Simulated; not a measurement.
## Run report: Ga16SiP15 (charge +1), geometry relaxation (part 1 of 3)

System: Ga16SiP15 (defect cell, 32 atoms in the cell, total charge +1).
Method: DFT PBE, scalar-relativistic, plane waves, PAW, no spin polarisation.

The structure derives from a Materials Project entry. It belongs to a series of runs on one base structure; here: Si on a P site (d), charge +1, atoms relaxed at the host's cell.

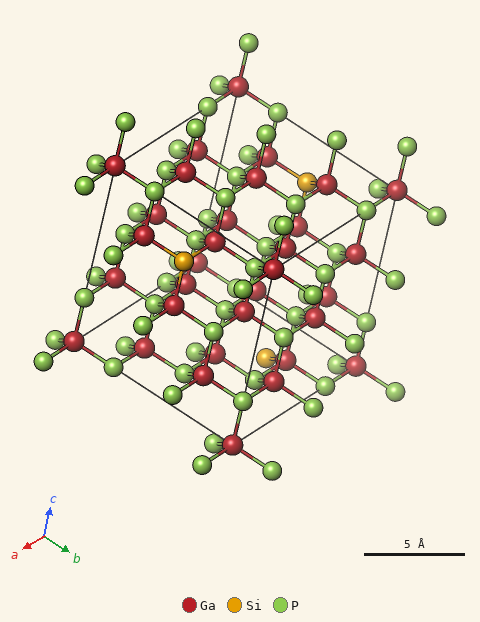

The structure as given in the input (ball-and-stick view of the cell of the calculation, seen at an oblique angle; bonded neighbours outside the cell are drawn too). An atom can appear more than once, as a periodic image.

## Results in brief

| quantity | value |
| --- | --- |
| outcome | converged |
| electrons treated | 286 |
| free energy | −72517.3673 eV |
| Fermi energy | 6.321 eV |
| gap on the k-point mesh | none (metallic) |
| final volume | 667.36 Å³ |
| largest force (length of the vector) at the end | 0.021 eV/Å |
| hardware | 4 threads of Intel Xeon @ 2.50GHz (Skylake/Cascade Lake), 12 GiB of memory available, shared host |
| wall time | 11 min (CPU time 39 min) |
| peak memory | 2.5 GiB |

## Notes

The cell is charged and computed with a neutralising background, so its energy and pressure depend on the cell and aren't those of a real crystal.

## Input file
```yaml
crystal:
  lattice:
    - [-5.5051169764, 5.5051169764, -5.5051169764]
    - [5.5051169764, -5.5051169764, -5.5051169764]
    - [-5.5051169764, -5.5051169764, 5.5051169764]
  atoms:
    - { symbol: Ga, position: [-0.0018853717, 0.2457556041, 0.7470569699] }
    - { symbol: Ga, position: [0.7496428734, 0.2493032025, 0.9985457304] }
    - { symbol: Ga, position: [0.5010955779, 0.2508652032, 0.2511113269] }
    - { symbol: Ga, position: [0.2499339238, -0.0015845272, 0.7493243018] }
    - { symbol: Ga, position: [0.2484553932, 0.2492775175, 0.4996402832] }
    - { symbol: Ga, position: [0.9993170638, 0.9983119003, 0.9999040768] }
    - { symbol: Ga, position: [0.7511996458, 0.0007528588, 0.2511099723] }
    - { symbol: Ga, position: [0.498755952, 0.7496064362, 0.7493446412] }
    - { symbol: Ga, position: [0.5010380425, 0.0006782576, 0.5011062952] }
    - { symbol: Ga, position: [0.2539274226, 0.7533326079, 1.0024928098] }
    - { symbol: Ga, position: [-0.0006712161, 0.7495815555, 0.2486469283] }
    - { symbol: Ga, position: [0.7499054204, 0.4993608508, 0.7510511725] }
    - { symbol: Ga, position: [0.7496165209, 0.7481439284, 0.4996380984] }
    - { symbol: Ga, position: [0.4986613399, 0.4989567861, 0.9999038936] }
    - { symbol: Ga, position: [0.2499176264, 0.4989694285, 0.2486505456] }
    - { symbol: Ga, position: [0.0008795947, 0.5004042364, 0.5009249915] }
    - { symbol: Si, position: [-0.0036003386, 0.4955170986, 0.7475324935] }
    - { symbol: P, position: [0.7480846956, 0.4992900771, 0.0003063362] }
    - { symbol: P, position: [0.4996384629, 0.4993256801, 0.2496331918] }
    - { symbol: P, position: [0.2502480254, 0.2477979695, 0.7496497265] }
    - { symbol: P, position: [0.250353301, 0.499335443, 0.4981240615] }
    - { symbol: P, position: [-0.0003716294, 0.2477258551, 0.0003157921] }
    - { symbol: P, position: [0.7493289302, 0.2489872471, 0.2479876851] }
    - { symbol: P, position: [0.4996258101, -0.0007090451, 0.7496576784] }
    - { symbol: P, position: [0.4977946445, 0.2488857105, 0.4992572833] }
    - { symbol: P, position: [0.2505606835, 0.000995348, 0.0005322248] }
    - { symbol: P, position: [-0.000341709, -0.0007104694, 0.2496210368] }
    - { symbol: P, position: [0.7481397996, 0.7499208358, 0.7496507795] }
    - { symbol: P, position: [0.7492612105, -0.0025192655, 0.4992744763] }
    - { symbol: P, position: [0.5013277291, 0.7502001286, 0.0005364587] }
    - { symbol: P, position: [0.2504672939, 0.7501130066, 0.2511515429] }
    - { symbol: P, position: [-0.000334017, 0.7500146173, 0.4981065852] }
  host:
    lattice:
      - [0.0, 2.7525584882, 2.7525584882]
      - [2.7525584882, 0.0, 2.7525584882]
      - [2.7525584882, 2.7525584882, 0.0]
    atoms:
      - { symbol: Ga, position: [0.0, 0.0, 0.0] }
      - { symbol: P, position: [0.25, 0.25, 0.25] }
total_charge: 1
basis:
  ecutwfc: 420
  xc_grid: 2
kpoints:
  mp_grid: { grid: [2, 2, 2], shift: [0.5, 0.5, 0.5] }
hamiltonian:
  xc: pbe
scf:
  occupations: { method: gaussian, width: 0.01 }
output:
  forces: true
  stress: false
  eigenvalues: true
  charged_corrections:
    defect_position: [0.0, 0.5, 0.75]
    epsilon: [[12.8535, 0.0, 0.0], [0.0, 12.8535, 0.0], [0.0, 0.0, 12.8535]]
  write_density: true
  write_potential: true
  elf: true
  volumetric_format: npy
relax:
  adjacent_minimum: "off"
  f_tol: 0.025
  max_steps: 45
```

Run as:
```bash
dft run input.yaml --threads 4 --pin off --max-ram 10240MiB --backend cpu --events-out ev --progress --plain --runs-dir out
```

## The program's output
```
Engine: dft, x86_64-unknown-linux-gnu
Pseudopotentials: kind: paw
Pseudopotential: Ga, paw, valence charge 13, recommended cutoff 420 eV (normal), Ga.paw
Pseudopotential: Si, paw, valence charge 4, recommended cutoff 420 eV (normal), Si.paw
Pseudopotential: P, paw, valence charge 5, recommended cutoff 420 eV (normal), P.paw
Functional definition: PBE
  parameter kappa = 0.804
  parameter beta = 0.06672455060314922
  exchange = pbe_x(kappa = kappa, mu = beta*pi^2/3)
  correlation = pbe_c(beta = beta)
Crystal: 32 atoms, lattice volume = 667.359 Å³
Basis set: ecut = 420 eV, 13067 PW (Γ), exchange–correlation on 128×128×128 points (8 copies of the dense FFT grid, shifted against one another)
Bands: 175, of which v1, the nominal top of the filled ones, is band 143 counted from 1 (142 counted from 0)
Symmetry: 1 space group operations
Space group: P1 (ITA 1), of the structure as read, at distance tolerance 8.7e-5 Å
k-points: 4 of 8 (time reversal used)
Non-local potential: Ga, projectors of the file, l = 0: 2, l = 1: 2, l = 2: 3, l = 3: 1
Non-local potential: Si, projectors of the file, l = 0: 2, l = 1: 2, l = 2: 2
Non-local potential: P, projectors of the file, l = 0: 2, l = 1: 2, l = 2: 2
PAW form: soft (Blöchl's): semilocal exchange-correlation on the pseudo side does not see the compensation charge
PAW one-centre angular grid: Ga, 590 points (default); XC on 64 Gauss nodes
PAW one-centre angular grid: Si, 110 points (default); XC on 64 Gauss nodes
PAW one-centre angular grid: P, 110 points (default); XC on 64 Gauss nodes
Initial density: superposition of atomic densities (neutral atoms scaled as one to the charged cell's electrons: chi_scale 0, normalization atom), corrected by the library's trained network
Initial wavefunctions: pseudopotential atomic-orbital guess
Functional: x = pbe(κ = 0.804, μ = 0.2195149727645171), c = pbe(β = 0.06672455060314922)
SCF iter   1: F=—  HF=-72517.820178 eV  |F-HF|=—  |Δ(HF+E_count)|=         —  Δρ=1.31e-2  dr2=1.62e0  ethr=1.77e-3  ⟨swp⟩=7.8  Hψ=2903  notcnv=0  defer=11
preconditioner: auto → LDOS  [insulator: Δε(μ)=0.011 eV  Ē_g=14.106 eV  σ=0.010 eV  W_gap=0.56  n_scr=140 (ndim 8)  ℏωp=24.3 eV  f_vac=0.015  D(μ)=51.96/eV (n_scr^D=602)  ε∞_Penn≈4.0  β→1.0]
SCF iter   2: F=—  HF=-72517.724338 eV  |F-HF|=—  |Δ(HF+E_count)|=   9.58e-2  Δρ=1.17e-2  dr2=9.93e-1  ethr=5.66e-4  ⟨swp⟩=3.0  Hψ=1423  notcnv=0  defer=106
SCF iter   3: F=—  HF=-72517.417579 eV  |F-HF|=—  |Δ(HF+E_count)|=   3.07e-1  Δρ=4.37e-3  dr2=5.28e-1  ethr=3.47e-4  ⟨swp⟩=2.0  Hψ=1188  notcnv=0  defer=106
SCF iter   4: F=—  HF=-72517.399534 eV  |F-HF|=—  |Δ(HF+E_count)|=   1.80e-2  Δρ=3.82e-3  dr2=4.37e-1  ethr=1.85e-4  ⟨swp⟩=2.0  Hψ=612  notcnv=0  defer=106
SCF iter   5: F=—  HF=-72517.370154 eV  |F-HF|=—  |Δ(HF+E_count)|=   2.94e-2  Δρ=3.19e-3  dr2=2.72e-1  ethr=1.53e-4  ⟨swp⟩=2.0  Hψ=617  notcnv=0  defer=106
SCF iter   6: F=—  HF=-72517.362364 eV  |F-HF|=—  |Δ(HF+E_count)|=   7.79e-3  Δρ=2.99e-3  dr2=1.86e-1  ethr=9.51e-5  ⟨swp⟩=2.8  Hψ=1191  notcnv=0  defer=106
SCF iter   7: F=—  HF=-72517.341249 eV  |F-HF|=—  |Δ(HF+E_count)|=   2.11e-2  Δρ=2.40e-3  dr2=1.11e-1  ethr=6.52e-5  ⟨swp⟩=3.0  Hψ=933  notcnv=0  defer=106
SCF iter   8: F=—  HF=-72517.333268 eV  |F-HF|=—  |Δ(HF+E_count)|=   7.98e-3  Δρ=1.98e-3  dr2=7.11e-2  ethr=3.90e-5  ⟨swp⟩=2.5  Hψ=1363  notcnv=0  defer=105
SCF iter   9: F=—  HF=-72517.327254 eV  |F-HF|=—  |Δ(HF+E_count)|=   6.01e-3  Δρ=1.45e-3  dr2=3.79e-2  ethr=2.49e-5  ⟨swp⟩=2.2  Hψ=889  notcnv=0  defer=105
SCF iter  10: F=—  HF=-72517.324467 eV  |F-HF|=—  |Δ(HF+E_count)|=   2.79e-3  Δρ=1.18e-3  dr2=2.57e-2  ethr=1.32e-5  ⟨swp⟩=3.0  Hψ=927  notcnv=0  defer=105
SCF iter  11: F=—  HF=-72517.321736 eV  |F-HF|=—  |Δ(HF+E_count)|=   2.73e-3  Δρ=8.34e-4  dr2=1.23e-2  ethr=8.98e-6  ⟨swp⟩=2.8  Hψ=1164  notcnv=0  defer=105
SCF iter  12: F=—  HF=-72517.319975 eV  |F-HF|=—  |Δ(HF+E_count)|=   1.76e-3  Δρ=5.15e-4  dr2=4.99e-3  ethr=4.30e-6  ⟨swp⟩=2.2  Hψ=1216  notcnv=0  defer=105
SCF iter  13: F=—  HF=-72517.319371 eV  |F-HF|=—  |Δ(HF+E_count)|=   6.04e-4  Δρ=3.94e-4  dr2=3.20e-3  ethr=1.75e-6  ⟨swp⟩=2.5  Hψ=1054  notcnv=0  defer=105
SCF iter  14: F=—  HF=-72517.319102 eV  |F-HF|=—  |Δ(HF+E_count)|=   2.69e-4  Δρ=2.97e-4  dr2=1.73e-3  ethr=1.12e-6  ⟨swp⟩=1.5  Hψ=625  notcnv=0  defer=105
SCF iter  15: F=—  HF=-72517.318832 eV  |F-HF|=—  |Δ(HF+E_count)|=   2.70e-4  Δρ=1.85e-4  dr2=5.61e-4  ethr=6.04e-7  ⟨swp⟩=3.0  Hψ=1173  notcnv=0  defer=105
SCF iter  16: F=—  HF=-72517.318771 eV  |F-HF|=—  |Δ(HF+E_count)|=   6.10e-5  Δρ=1.42e-4  dr2=3.49e-4  ethr=1.96e-7  ⟨swp⟩=2.2  Hψ=1112  notcnv=0  defer=105
SCF iter  17: F=—  HF=-72517.318746 eV  |F-HF|=—  |Δ(HF+E_count)|=   2.58e-5  Δρ=1.13e-4  dr2=2.42e-4  ethr=1.22e-7  ⟨swp⟩=2.0  Hψ=774  notcnv=0  defer=105
SCF iter  18: F=—  HF=-72517.318728 eV  |F-HF|=—  |Δ(HF+E_count)|=   1.79e-5  Δρ=9.19e-5  dr2=1.58e-4  ethr=8.46e-8  ⟨swp⟩=2.0  Hψ=777  notcnv=0  defer=105
SCF iter  19: F=—  HF=-72517.318719 eV  |F-HF|=—  |Δ(HF+E_count)|=   8.59e-6  Δρ=7.98e-5  dr2=1.08e-4  ethr=5.52e-8  ⟨swp⟩=2.0  Hψ=603  notcnv=0  defer=105
SCF iter  20: F=—  HF=-72517.318709 eV  |F-HF|=—  |Δ(HF+E_count)|=   9.83e-6  Δρ=6.00e-5  dr2=6.48e-5  ethr=3.76e-8  ⟨swp⟩=2.0  Hψ=879  notcnv=0  defer=105
SCF iter  21: F=—  HF=-72517.318704 eV  |F-HF|=—  |Δ(HF+E_count)|=   4.94e-6  Δρ=4.59e-5  dr2=3.89e-5  ethr=2.26e-8  ⟨swp⟩=1.8  Hψ=600  notcnv=0  defer=105
SCF iter  22: F=-72517.318686 eV  HF=-72517.318700 eV  |F-HF|=1.33e-5  |Δ(HF+E_count)|=   4.68e-6  Δρ=2.96e-5  dr2=1.56e-5  ethr=5.46e-9  ⟨swp⟩=18.8  Hψ=6888  notcnv=0
SCF 1 converged in 22 iterations: F = -72517.318686 eV  dr2 = 1.56e-5
  greatest PAW one-centre occupation: 0.994 electrons in one spin orbital (limit 2), on the Ga atom at site 8 (counted from 0), in its partial waves of l = 2
relax step   1: F+E_penalty+E_count = -72517.31868645 eV  Δ(F+E_penalty+E_count) = +0.000e0 eV  max|allowed force component| = 3.946e-1 eV/Å  Δτ_max = 0.0000 Å  (22 SCF iters, dr2 threshold 1.56e-5 eV, accepted)
Initial density: handed on by an earlier stage of this run
Initial wavefunctions: those handed on with the density
iter 1 solved again at ethr=5.12e-6 eV; its pass at ethr=3.10e-3 eV (dr2=1.46e-2 eV) is discarded
SCF iter   1: F=—  HF=-72517.361824 eV  |F-HF|=—  |Δ(HF+E_count)|=         —  Δρ=1.70e-3  dr2=1.51e-2  ethr=5.12e-6  ⟨swp⟩=2.8  Hψ=1891  notcnv=0  defer=105
preconditioner: auto → LDOS  [insulator: Δε(μ)=0.108 eV  Ē_g=13.751 eV  σ=0.010 eV  W_gap=0.54  n_scr=140 (ndim 8)  ℏωp=24.3 eV  f_vac=0.011  D(μ)=76.21/eV (n_scr^D=1054)  ε∞_Penn≈4.1  β→1.0]
SCF iter   2: F=—  HF=-72517.360932 eV  |F-HF|=—  |Δ(HF+E_count)|=   8.93e-4  Δρ=6.99e-4  dr2=7.53e-3  ethr=5.12e-6  ⟨swp⟩=2.5  Hψ=932  notcnv=0  defer=105
SCF iter   3: F=—  HF=-72517.360789 eV  |F-HF|=—  |Δ(HF+E_count)|=   1.43e-4  Δρ=5.15e-4  dr2=6.53e-3  ethr=2.63e-6  ⟨swp⟩=2.2  Hψ=1026  notcnv=0  defer=105
SCF iter   4: F=—  HF=-72517.360642 eV  |F-HF|=—  |Δ(HF+E_count)|=   1.47e-4  Δρ=4.71e-4  dr2=5.98e-3  ethr=2.28e-6  ⟨swp⟩=2.0  Hψ=615  notcnv=0  defer=105
SCF iter   5: F=—  HF=-72517.360445 eV  |F-HF|=—  |Δ(HF+E_count)|=   1.97e-4  Δρ=4.28e-4  dr2=4.94e-3  ethr=2.09e-6  ⟨swp⟩=1.0  Hψ=595  notcnv=0  defer=105
SCF iter   6: F=—  HF=-72517.359934 eV  |F-HF|=—  |Δ(HF+E_count)|=   5.11e-4  Δρ=3.09e-4  dr2=2.40e-3  ethr=1.73e-6  ⟨swp⟩=2.0  Hψ=783  notcnv=0  defer=105
SCF iter   7: F=—  HF=-72517.359707 eV  |F-HF|=—  |Δ(HF+E_count)|=   2.27e-4  Δρ=2.12e-4  dr2=1.08e-3  ethr=8.40e-7  ⟨swp⟩=2.0  Hψ=875  notcnv=0  defer=105
SCF iter   8: F=—  HF=-72517.359651 eV  |F-HF|=—  |Δ(HF+E_count)|=   5.52e-5  Δρ=1.64e-4  dr2=5.87e-4  ethr=3.76e-7  ⟨swp⟩=2.0  Hψ=783  notcnv=0  defer=105
SCF iter   9: F=—  HF=-72517.359601 eV  |F-HF|=—  |Δ(HF+E_count)|=   5.09e-5  Δρ=1.26e-4  dr2=3.38e-4  ethr=2.05e-7  ⟨swp⟩=2.0  Hψ=949  notcnv=0  defer=105
SCF iter  10: F=—  HF=-72517.359556 eV  |F-HF|=—  |Δ(HF+E_count)|=   4.49e-5  Δρ=9.30e-5  dr2=1.64e-4  ethr=1.18e-7  ⟨swp⟩=2.0  Hψ=1033  notcnv=0  defer=105
SCF iter  11: F=—  HF=-72517.359542 eV  |F-HF|=—  |Δ(HF+E_count)|=   1.35e-5  Δρ=7.17e-5  dr2=8.86e-5  ethr=5.73e-8  ⟨swp⟩=2.0  Hψ=1026  notcnv=0  defer=105
SCF iter  12: F=—  HF=-72517.359532 eV  |F-HF|=—  |Δ(HF+E_count)|=   1.05e-5  Δρ=5.53e-5  dr2=4.95e-5  ethr=3.10e-8  ⟨swp⟩=2.0  Hψ=945  notcnv=0  defer=105
SCF iter  13: F=—  HF=-72517.359528 eV  |F-HF|=—  |Δ(HF+E_count)|=   3.31e-6  Δρ=4.57e-5  dr2=3.24e-5  ethr=1.73e-8  ⟨swp⟩=2.0  Hψ=599  notcnv=0  defer=105
SCF iter  14: F=—  HF=-72517.359527 eV  |F-HF|=—  |Δ(HF+E_count)|=   1.81e-6  Δρ=3.76e-5  dr2=2.21e-5  ethr=1.13e-8  ⟨swp⟩=2.2  Hψ=932  notcnv=0  defer=105
SCF iter  15: F=—  HF=-72517.359525 eV  |F-HF|=—  |Δ(HF+E_count)|=   2.00e-6  Δρ=3.06e-5  dr2=1.43e-5  ethr=7.72e-9  ⟨swp⟩=2.0  Hψ=910  notcnv=0  defer=105
SCF iter  16: F=-72517.359517 eV  HF=-72517.359524 eV  |F-HF|=6.94e-6  |Δ(HF+E_count)|=   1.09e-6  Δρ=2.39e-5  dr2=9.28e-6  ethr=3.40e-9  ⟨swp⟩=19.0  Hψ=6897  notcnv=0
SCF 2 converged in 16 iterations: F = -72517.359517 eV  dr2 = 9.28e-6
relax step   2: F+E_penalty+E_count = -72517.35951659 eV  Δ(F+E_penalty+E_count) = -4.083e-2 eV  max|allowed force component| = 1.320e-1 eV/Å  Δτ_max = 0.0371 Å  (16 SCF iters, dr2 threshold 9.73e-6 eV, accepted)
[... from here on the SCF iterations and repeated set-up lines of each step are left out, up to the last step ...]
SCF 3 converged in 19 iterations: F = -72517.365863 eV  dr2 = 6.72e-7
relax step   3: F+E_penalty+E_count = -72517.36586333 eV  Δ(F+E_penalty+E_count) = -6.347e-3 eV  max|allowed force component| = 1.823e-2 eV/Å  Δτ_max = 0.0222 Å  (19 SCF iters, dr2 threshold 1.09e-6 eV, accepted)
SCF 4 converged in 6 iterations: F = -72517.365864 eV  dr2 = 4.40e-8
relax step   4: F+E_penalty+E_count = -72517.36586375 eV  Δ(F+E_penalty+E_count) = -4.153e-7 eV  max|allowed force component| = 1.828e-2 eV/Å  Δτ_max = 0.0000 Å  (6 SCF iters, accepted)
SCF 5 converged in 17 iterations: F = -72517.366046 eV  dr2 = 9.33e-8
relax step   5: F+E_penalty+E_count = -72517.36604626 eV  Δ(F+E_penalty+E_count) = -1.825e-4 eV  max|allowed force component| = 1.808e-2 eV/Å  Δτ_max = 0.0028 Å  (17 SCF iters, accepted)
SCF 6 converged in 19 iterations: F = -72517.366329 eV  dr2 = 6.03e-8
relax step   6: F+E_penalty+E_count = -72517.36632863 eV  Δ(F+E_penalty+E_count) = -2.824e-4 eV  max|allowed force component| = 2.245e-2 eV/Å  Δτ_max = 0.0058 Å  (19 SCF iters, accepted)
SCF 7 converged in 9 iterations: F = -72517.195603 eV  dr2 = 2.58e-8
relax step   7: F+E_penalty+E_count = -72517.19560324 eV  Δ(F+E_penalty+E_count) = +1.707e-1 eV  max|allowed force component| = 6.154e-1 eV/Å  Δτ_max = 0.1783 Å  (9 SCF iters, rejected (line search))
SCF 8 converged in 25 iterations: F = -72517.366582 eV  dr2 = 7.54e-8
relax step   8: F+E_penalty+E_count = -72517.36658249 eV  Δ(F+E_penalty+E_count) = -2.539e-4 eV  max|allowed force component| = 1.808e-2 eV/Å  Δτ_max = 0.0045 Å  (25 SCF iters, accepted)
SCF 9 converged in 20 iterations: F = -72517.361367 eV  dr2 = 8.68e-8
relax step   9: F+E_penalty+E_count = -72517.36136704 eV  Δ(F+E_penalty+E_count) = +5.215e-3 eV  max|allowed force component| = 1.445e-1 eV/Å  Δτ_max = 0.0344 Å  (20 SCF iters, rejected (line search))
SCF 10 converged in 17 iterations: F = -72517.366865 eV  dr2 = 7.74e-8
relax step  10: F+E_penalty+E_count = -72517.36686489 eV  Δ(F+E_penalty+E_count) = -2.824e-4 eV  max|allowed force component| = 2.170e-2 eV/Å  Δτ_max = 0.0047 Å  (17 SCF iters, accepted)
SCF 11 converged in 19 iterations: F = -72517.366358 eV  dr2 = 6.62e-8
relax step  11: F+E_penalty+E_count = -72517.36635804 eV  Δ(F+E_penalty+E_count) = +5.069e-4 eV  max|allowed force component| = 5.768e-2 eV/Å  Δτ_max = 0.0185 Å  (19 SCF iters, rejected (line search))
SCF 12 converged in 19 iterations: F = -72517.367204 eV  dr2 = 5.22e-8
relax step  12: F+E_penalty+E_count = -72517.36720397 eV  Δ(F+E_penalty+E_count) = -3.391e-4 eV  max|allowed force component| = 1.388e-2 eV/Å  Δτ_max = 0.0074 Å  (19 SCF iters, accepted)
SCF iter   1: F=—  HF=-72517.367387 eV  |F-HF|=—  |Δ(HF+E_count)|=         —  Δρ=5.23e-4  dr2=2.23e-3  ethr=4.41e-6  ⟨swp⟩=3.8  Hψ=1140  notcnv=0  defer=105
preconditioner: auto → LDOS  [metal: Δε(μ)=0.000 eV  Ē_g=13.734 eV  σ=0.010 eV  W_gap=0.01  n_scr=140 (ndim 8)  ℏωp=24.3 eV  f_vac=0.010  D(μ)=56.43/eV (n_scr^D=674)  β→1.0]
SCF iter   2: F=—  HF=-72517.367239 eV  |F-HF|=—  |Δ(HF+E_count)|=   1.47e-4  Δρ=2.32e-4  dr2=8.44e-4  ethr=7.81e-7  ⟨swp⟩=2.0  Hψ=1240  notcnv=0  defer=105
SCF iter   3: F=—  HF=-72517.367146 eV  |F-HF|=—  |Δ(HF+E_count)|=   9.29e-5  Δρ=1.63e-4  dr2=5.18e-4  ethr=2.95e-7  ⟨swp⟩=2.0  Hψ=1024  notcnv=0  defer=105
SCF iter   4: F=—  HF=-72517.367138 eV  |F-HF|=—  |Δ(HF+E_count)|=   8.64e-6  Δρ=1.36e-4  dr2=4.35e-4  ethr=1.81e-7  ⟨swp⟩=2.0  Hψ=987  notcnv=0  defer=105
SCF iter   5: F=—  HF=-72517.367102 eV  |F-HF|=—  |Δ(HF+E_count)|=   3.57e-5  Δρ=8.13e-5  dr2=1.52e-4  ethr=1.52e-7  ⟨swp⟩=2.0  Hψ=771  notcnv=0  defer=105
SCF iter   6: F=—  HF=-72517.367080 eV  |F-HF|=—  |Δ(HF+E_count)|=   2.15e-5  Δρ=4.50e-5  dr2=3.74e-5  ethr=5.31e-8  ⟨swp⟩=2.0  Hψ=880  notcnv=0  defer=105
SCF iter   7: F=—  HF=-72517.367304 eV  |F-HF|=—  |Δ(HF+E_count)|=   2.23e-4  Δρ=3.47e-5  dr2=2.50e-5  ethr=1.31e-8  ⟨swp⟩=2.0  Hψ=672  notcnv=0  defer=105
SCF iter   8: F=—  HF=-72517.367303 eV  |F-HF|=—  |Δ(HF+E_count)|=   4.24e-7  Δρ=2.86e-5  dr2=1.90e-5  ethr=8.73e-9  ⟨swp⟩=1.5  Hψ=599  notcnv=0  defer=105
SCF iter   9: F=—  HF=-72517.367302 eV  |F-HF|=—  |Δ(HF+E_count)|=   1.08e-6  Δρ=2.45e-5  dr2=1.38e-5  ethr=6.66e-9  ⟨swp⟩=1.0  Hψ=595  notcnv=0  defer=105
SCF iter  10: F=—  HF=-72517.367301 eV  |F-HF|=—  |Δ(HF+E_count)|=   8.56e-7  Δρ=2.03e-5  dr2=8.93e-6  ethr=4.82e-9  ⟨swp⟩=2.2  Hψ=781  notcnv=0  defer=105
SCF iter  11: F=—  HF=-72517.367301 eV  |F-HF|=—  |Δ(HF+E_count)|=   6.39e-7  Δρ=1.63e-5  dr2=5.27e-6  ethr=3.12e-9  ⟨swp⟩=2.0  Hψ=1024  notcnv=0  defer=105
SCF iter  12: F=—  HF=-72517.367300 eV  |F-HF|=—  |Δ(HF+E_count)|=   6.54e-7  Δρ=1.14e-5  dr2=2.78e-6  ethr=1.84e-9  ⟨swp⟩=2.2  Hψ=961  notcnv=0  defer=105
SCF iter  13: F=—  HF=-72517.367300 eV  |F-HF|=—  |Δ(HF+E_count)|=   2.59e-7  Δρ=7.41e-6  dr2=1.12e-6  ethr=9.72e-10  ⟨swp⟩=2.0  Hψ=880  notcnv=0  defer=105
SCF iter  14: F=—  HF=-72517.367300 eV  |F-HF|=—  |Δ(HF+E_count)|=   4.31e-8  Δρ=5.49e-6  dr2=6.40e-7  ethr=3.92e-10  ⟨swp⟩=2.0  Hψ=1019  notcnv=0  defer=105
SCF iter  15: F=—  HF=-72517.367300 eV  |F-HF|=—  |Δ(HF+E_count)|=   6.06e-8  Δρ=4.08e-6  dr2=3.34e-7  ethr=2.24e-10  ⟨swp⟩=2.0  Hψ=1030  notcnv=0  defer=105
SCF iter  16: F=—  HF=-72517.367300 eV  |F-HF|=—  |Δ(HF+E_count)|=   3.34e-8  Δρ=3.02e-6  dr2=1.82e-7  ethr=1.17e-10  ⟨swp⟩=2.0  Hψ=961  notcnv=0  defer=105
SCF iter  17: F=-72517.367300 eV  HF=-72517.367300 eV  |F-HF|=5.72e-8  |Δ(HF+E_count)|=   1.78e-8  Δρ=2.11e-6  dr2=7.70e-8  ethr=3.50e-11  ⟨swp⟩=15.5  Hψ=5071  notcnv=0
SCF 13 converged in 17 iterations: F = -72517.367300 eV  dr2 = 7.70e-8
relax step  13: F+E_penalty+E_count = -72517.36729958 eV  Δ(F+E_penalty+E_count) = -9.561e-5 eV  max|allowed force component| = 2.097e-2 eV/Å  Δτ_max = 0.0073 Å  (17 SCF iters, accepted)
```
